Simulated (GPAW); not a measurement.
# Ru L₃ edge of BaP2Ru2 (I4/mmm): cell size and cost

How large a supercell does the Ru L₃ edge of BaP2Ru2 (I4/mmm) need, and what does it cost? The absorber has 4 P at 2.31 Å and 4 Ru at 2.85 Å (8-fold, site symmetry -4m2).

The runs were made apart and are set side by side; the one with the holes farthest apart serves as the reference. All curves get a further Gaussian of 1.5 eV full width, so that line shapes and meshes matter less.

**1. Cost and result by level**

| run | hole distance (Å) | k mesh | core time | raw zero (eV) | zero less the added terms (eV) | r.m.s. from the reference after the best shift (%) |
| --- | --- | --- | --- | --- | --- | --- |
| GPAW LDA, 10 atoms | 5.7 | 4×4×4 | 8.6 min | 2869.5 | - | 1 |
| GPAW LDA, 20 atoms | 6.8 | 4×4×4 | 1.7 h | 2869.4 | - | - |

Times are from shared hosts.

| E (eV) | GPAW LDA, 10 atoms | GPAW LDA, 20 atoms |
| --- | --- | --- |
| -2.0 | 0.09 | 0.06 |
| -0.5 | 1.02 | 0.81 |
| 1.0 | 2.25 | 2.21 |
| 2.5 | 1.69 | 1.76 |
| 4.0 | 1.35 | 1.35 |
| 5.5 | 1.02 | 1.04 |
| 7.0 | 0.87 | 0.86 |
| 8.5 | 0.92 | 0.92 |
| 10.0 | 0.84 | 0.85 |
| 11.5 | 0.75 | 0.75 |
| 13.0 | 0.70 | 0.70 |
| 14.5 | 0.59 | 0.60 |
| 16.0 | 0.58 | 0.57 |
| 17.5 | 0.63 | 0.62 |
| 19.0 | 0.66 | 0.65 |
| 20.5 | 0.64 | 0.63 |
| 22.0 | 0.62 | 0.62 |
| 23.5 | 0.62 | 0.62 |
| 25.0 | 0.61 | 0.60 |
| 26.5 | 0.59 | 0.59 |
| 28.0 | 0.59 | 0.59 |
| 29.5 | 0.58 | 0.57 |
| 31.0 | 0.54 | 0.54 |

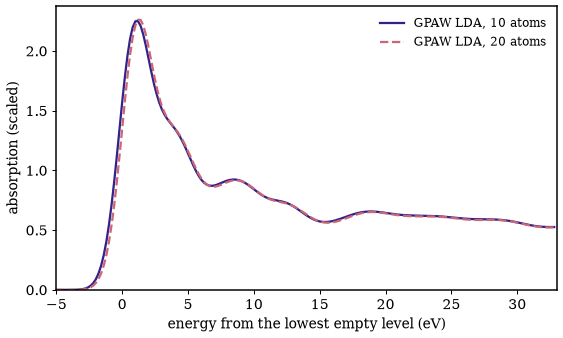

The spectra after the common broadening.

**2. Reading**

The smallest cell differs from the reference by 1 % r.m.s. after a shift of 0.2 eV at 0.086 of its cost, so it already gives the shape. Its highest intensity below 24 eV lies at 1.2 eV against 1.2 eV. Whether the reference itself is converged wasn't tested.

Only the L₃ part is meant: spin–orbit coupling of the core level isn't computed and the L₂ copy isn't added. The script folds with a Gaussian, whereas the core hole's own line is a Lorentzian, so the onset is too steep and the first peak too high. Lifetime broadening is put in by hand, and intensities beyond about 20 eV depend on it. Some cells keep the holes under 6.5 Å apart, so shapes are probably not fully converged. The structures are entries of the Materials Project (computed), used as given.

Measured cost of this study's runs, whether or not they are used above (GPAW, LDA, BaP2Ru2, cutoff 430 eV), on shared hosts:

| run | atoms | k-mesh | spectrum's k-mesh | empty bands | core hole | hardware | wall time |
| --- | --- | --- | --- | --- | --- | --- | --- |
| SCF | 5 | 9×9×9 | – | – | – | 4 MPI ranks of Arm Neoverse V2 | 71 s |
| SCF | 20 | 4×3×3 | – | – | – | 4 MPI ranks of Arm Neoverse V2 | 3.1 min |
| core-level spectrum | 20 | 4×3×3 | 4×4×4 | 281 | XCH | 4 MPI ranks of Arm Neoverse V2 | 25 min |
| SCF | 5 | 9×9×9 | – | – | – | 4 MPI ranks of Intel Xeon Platinum 8488C (Sapphire Rapids) | 53 s |
| SCF | 10 | 4×4×4 | – | – | – | 4 MPI ranks of Intel Xeon Platinum 8488C (Sapphire Rapids) | 44 s |
| core-level spectrum | 10 | 4×4×4 | 4×4×4 | 142 | XCH | 4 MPI ranks of Intel Xeon Platinum 8488C (Sapphire Rapids) | 2.1 min |

[Hosts, paths, dates, database ids (printed as entryN), source tags and the programs' standing remarks are cut or masked in the printed files.]
